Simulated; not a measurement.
# Bands of ZnCu along high-symmetry lines

ZnCu in the cubic space group Pm3̄m, with a = 2.945 Å. The plot shows bands calculated with the LDA functional (a plane-wave cutoff of 420 eV and 14 × 14 × 14 k-points). Zero is the Fermi level.

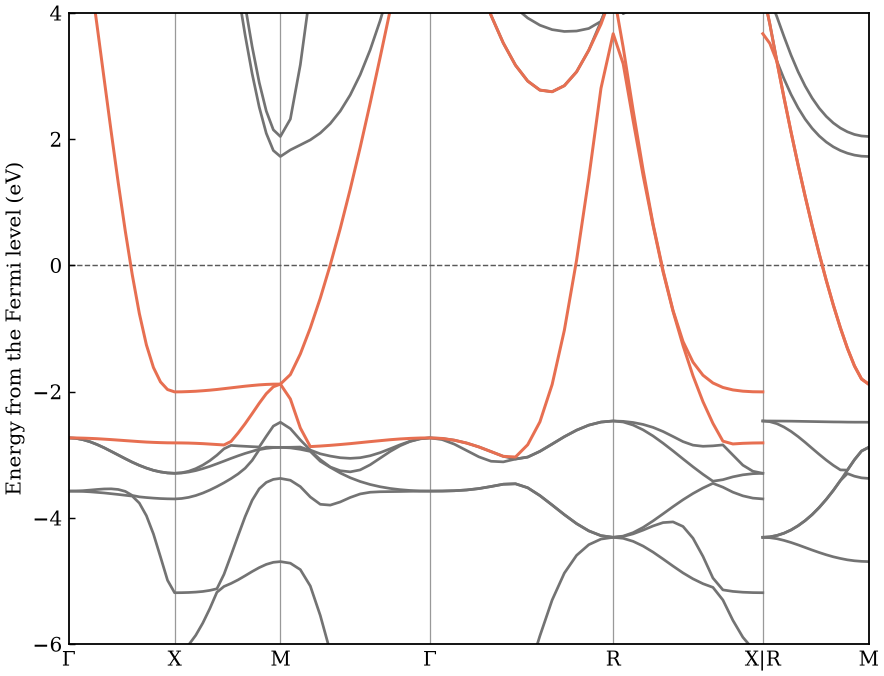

There is no gap: two bands pass through the Fermi level on the path. The lowest of them runs from −3.04 eV between Γ and R (about 47 % of the way from Γ) to 3.67 eV at R. Another, higher up, runs from −2.00 eV at X to 6.13 eV at Γ.

Run time: 7.7 s on 2 threads of Arm Neoverse V1, shared host (SCF, bands and DOS, LDA, ZnCu, 2 atoms, k-mesh 14×14×14, cutoff 420 eV, dense mesh 22×22×22).
